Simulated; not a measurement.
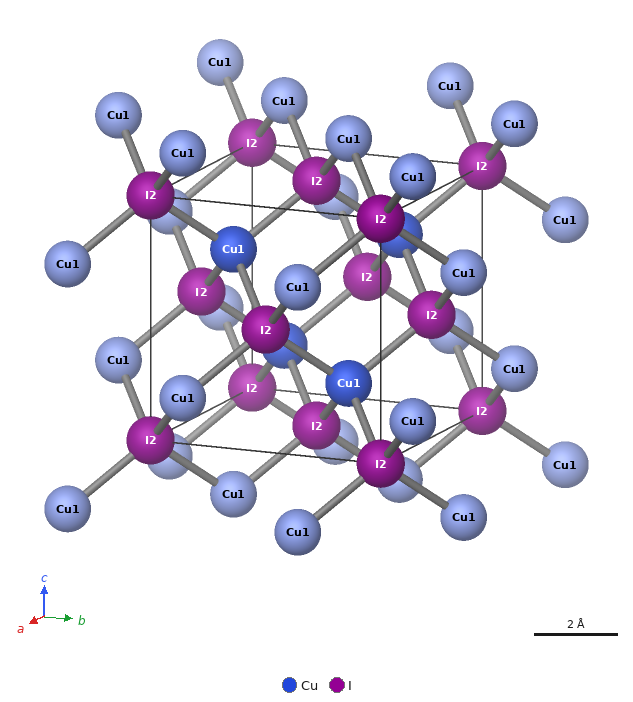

Fig. 1: The structure (ball-and-stick view of the cell 4 times as large as that of the calculation, set on its symmetry axes, seen slightly off an axis; neighbours outside the cell are drawn fainter; atoms are numbered from 1 in the order of the input).

## Run report: CuI, single-point calculation

System: CuI (F-43m, 2 atoms in the cell).
Method: DFT, r2SCAN, plane waves, PAW, no spin polarisation.

The structure derives from an entry of the Crystallography Open Database. Figures and captions count atoms from 1; the log counts them from 0 in places.

### The input
```yaml
crystal:
  lattice:
    - [0.0, 3.0314995827, 3.0314995827]
    - [3.0314995827, 0.0, 3.0314995827]
    - [3.0314995827, 3.0314995827, 0.0]
  atoms:
    - { symbol: Cu, position: [0.75, 0.75, 0.75] }
    - { symbol: I, position: [0.0, 0.0, 0.0] }
basis:
  ecutwfc: "450 eV"
  ecutrho_ratio: 4
kpoints:
  mp_grid: { grid: [10, 10, 10] }
hamiltonian:
  xc: r2scan
scf:
  occupations: { method: gaussian, width: 0.05 }
output:
  forces: true
  stress: true
```

Launched with:
```bash
dft run input.yaml --threads 4 --pin off --max-ram 9216MiB --backend cpu --events-out ev --progress --plain --runs-dir out
```

### Log
```
Warning: basis.ecutwfc = 450 eV is below the records' recommended 500 eV, and the density's cutoff is lower with it unless basis.ecutrho_ratio is high enough to keep the records' density cutoff: compare with a run at a higher cutoff
Warning: basis.ecutrho_ratio = 4 (ecutrho = 1800 eV) is below the records' recommended 2000 eV
Engine: dft, x86_64-unknown-linux-gnu
Pseudopotentials: kind: paw
Pseudopotential: Cu, paw, valence charge 19, recommended cutoff 500 eV (meta_gga), Cu.paw
Pseudopotential: I, paw, valence charge 17, recommended cutoff 500 eV (meta_gga), I.paw
Functional definition: r2SCAN
  parameter k0 = 0.174
  parameter k1 = 0.065
  parameter a1 = 4.9479
  exchange = r2scan_x(k0 = k0, k1 = k1, a1 = a1)
  correlation = r2scan_c
Crystal: 2 atoms, lattice volume = 55.719 Å³
Basis set: ecut = 450 eV, 1243 PW (Γ), exchange–correlation on 120×120×120 points (64 copies of the dense FFT grid, shifted against one another)
Bands: 22, of which v1, the nominal top of the filled ones, is band 18 counted from 1 (17 counted from 0)
Symmetry: 24 space group operations
Space group: F-43m (ITA 216), of the structure as read, at distance tolerance 3.8e-5 Å
k-points: 47 of 1000 (time reversal used)
Non-local potential: Cu, projectors of the file, l = 0: 3, l = 1: 2, l = 2: 3, l = 3: 1
Non-local potential: I, projectors of the file, l = 0: 2, l = 1: 2, l = 2: 2, l = 3: 2
PAW form: soft (Blöchl's): semilocal exchange-correlation on the pseudo side does not see the compensation charge
PAW frozen core: Cu, regenerated for the run's functional (the file was generated under x = pbe(κ = 0.804, μ = 0.2195149727645171), c = pbe(β = 0.06672455060314922))
PAW frozen core: I, regenerated for the run's functional (the file was generated under x = pbe(κ = 0.804, μ = 0.2195149727645171), c = pbe(β = 0.06672455060314922))
PAW one-centre angular grid: Cu, 590 points (default); XC on 160 Gauss nodes
PAW one-centre angular grid: I, 590 points (default); XC on 160 Gauss nodes
Initial density: superposition of atomic densities (neutral atoms: chi_scale 0, normalization atom), corrected by the library's trained network
Initial wavefunctions: pseudopotential atomic-orbital guess
Functional: x = r2scan, c = r2scan; τ floored in thin density (d = 2e-4 eV/Å³)
SCF iter   1: F=—  HF=-14159.667671 eV  |F-HF|=—  |Δ(HF+E_count)|=         —  Δρ=2.34e-2  dr2=1.81e-1  dr2_τ=1.03e-3  ethr=1.77e-3  ⟨swp⟩=6.1  Hψ=5095  notcnv=0
preconditioner: auto → none  [insulator: Δε(μ)=1.823 eV  Ē_g=9.646 eV  σ=0.050 eV  W_gap=1.00  n_scr=14 (ndim 8)  ℏωp=21.1 eV  f_vac=0.178  D(μ)=0.00/eV (n_scr^D=0)  ε∞_Penn≈5.8]
SCF iter   2: F=—  HF=-14159.711879 eV  |F-HF|=—  |Δ(HF+E_count)|=   4.42e-2  Δρ=2.79e-2  dr2=2.88e-1  dr2_τ=1.59e-3  ethr=5.02e-4  ⟨swp⟩=3.0  Hψ=2621  notcnv=0
SCF iter   3: F=—  HF=-14159.640920 eV  |F-HF|=—  |Δ(HF+E_count)|=   7.10e-2  Δρ=3.13e-3  dr2=5.03e-3  dr2_τ=8.06e-5  ethr=5.02e-4  ⟨swp⟩=2.0  Hψ=1793  notcnv=0
SCF iter   4: F=—  HF=-14159.639596 eV  |F-HF|=—  |Δ(HF+E_count)|=   1.32e-3  Δρ=2.39e-3  dr2=2.10e-3  dr2_τ=4.44e-6  ethr=1.40e-5  ⟨swp⟩=2.0  Hψ=1622  notcnv=0
SCF iter   5: F=—  HF=-14159.639206 eV  |F-HF|=—  |Δ(HF+E_count)|=   3.90e-4  Δρ=8.52e-4  dr2=2.73e-4  dr2_τ=5.00e-7  ethr=5.84e-6  ⟨swp⟩=2.0  Hψ=1180  notcnv=0
SCF iter   6: F=—  HF=-14159.639156 eV  |F-HF|=—  |Δ(HF+E_count)|=   4.95e-5  Δρ=2.97e-5  dr2=5.86e-7  dr2_τ=3.11e-8  ethr=7.58e-7  ⟨swp⟩=2.0  Hψ=1290  notcnv=0
SCF iter   7: F=—  HF=-14159.639155 eV  |F-HF|=—  |Δ(HF+E_count)|=   1.25e-6  Δρ=5.69e-6  dr2=2.11e-8  dr2_τ=4.40e-10  ethr=2.78e-10  ⟨swp⟩=5.7  Hψ=4280  notcnv=0
SCF iter   8: F=-14159.639155 eV  HF=-14159.639155 eV  |F-HF|=3.64e-11  |Δ(HF+E_count)|=   1.09e-9  Δρ=5.62e-7  dr2=1.89e-10  dr2_τ=5.44e-12  ethr=5.85e-11  ⟨swp⟩=2.3  Hψ=3660  notcnv=0
SCF 1 converged in 8 iterations: F = -14159.639155 eV  dr2 = 1.89e-10
  greatest PAW one-centre occupation: 1.000 electrons in one spin orbital (limit 2), on the Cu atom at site 0 (counted from 0), in its partial waves of l = 0
SCF converged after 8 iterations
Free energy (F): -14159.639155 eV
Harris-Foulkes:  -14159.639155 eV  (|F-HF|=3.64e-11)
Internal energy: -14159.639155 eV  (E = F + TS)
E sigma→0 (E₀):  -14159.639155 eV
Fermi energy:    8.774502 eV
--- Per-component energies (eV) ---
  E_band       = -906.577270
  E_kinetic    = 488.910849
  E_local      = -7636.044787  (includes V_loc(G=0)·N_el)
  E_nonlocal   = 320.935750
  E_hartree    = 3554.330672
  E_xc         = -201.835187
  E_vxc        = -259.788774  (∫ρ·V_xc dr)
  E_paw        = -6531.576495  (= ΣΔE_a)
  E_vpaw       = -945.797756  (= ΣTr[D̂ρ^β])
  E_aug_tail   = 0.000123  (compensation charges beyond the density's cutoff)
  E_vtau       = 16.545733  (kinetic-family band-sum trace: ∫τ·v_τ [+ j·A + Jᵃ·Aᵃ] dr)
  E_ewald      = -4154.132024
  E_core_change = -0.228055  (= ΣΔE_core)
  E_smearing   = -0.000000  (= −TS)
  E_closure    = 0.000000  (closes the sum)
  Σ components = -14159.639155   (vs F -14159.639155, Δ=0.00e0)
--- Forces (eV/Å), atoms counted from 1 ---
  atom   1  Cu     0.00000000     0.00000000     0.00000000
  atom   2  I     -0.00000000     0.00000000    -0.00000000
  max |Σ_I F_I| component: 1.39e-17 eV/Å
--- Stress (GPa, compression-positive) ---
       -0.833110      -0.000000      -0.000000
        0.000000      -0.833110       0.000000
       -0.000000       0.000000      -0.833110
  P = ⅓ Tr σ = -0.8331 GPa (-8.331 kbar)
```

### Key numbers

- outcome: converged
- space group (tolerance 0.01 Å): F-43m (216)
- electrons treated: 36
- free energy: −14159.6392 eV
- Fermi energy: 8.775 eV
- pressure: −0.83 GPa
- largest force (length of the vector): under 0.001 eV/Å
- hardware: 4 threads of Intel Xeon @ 2.50GHz (Skylake/Cascade Lake), 189 GiB of memory available, shared host
- wall time: 5.9 s (CPU time 19 s)
- peak memory: 0.54 GiB

### Notes

Settings chosen away from the usual ones: basis.ecutwfc = "450 eV". The program warns: the cutoff is below the recommended one.
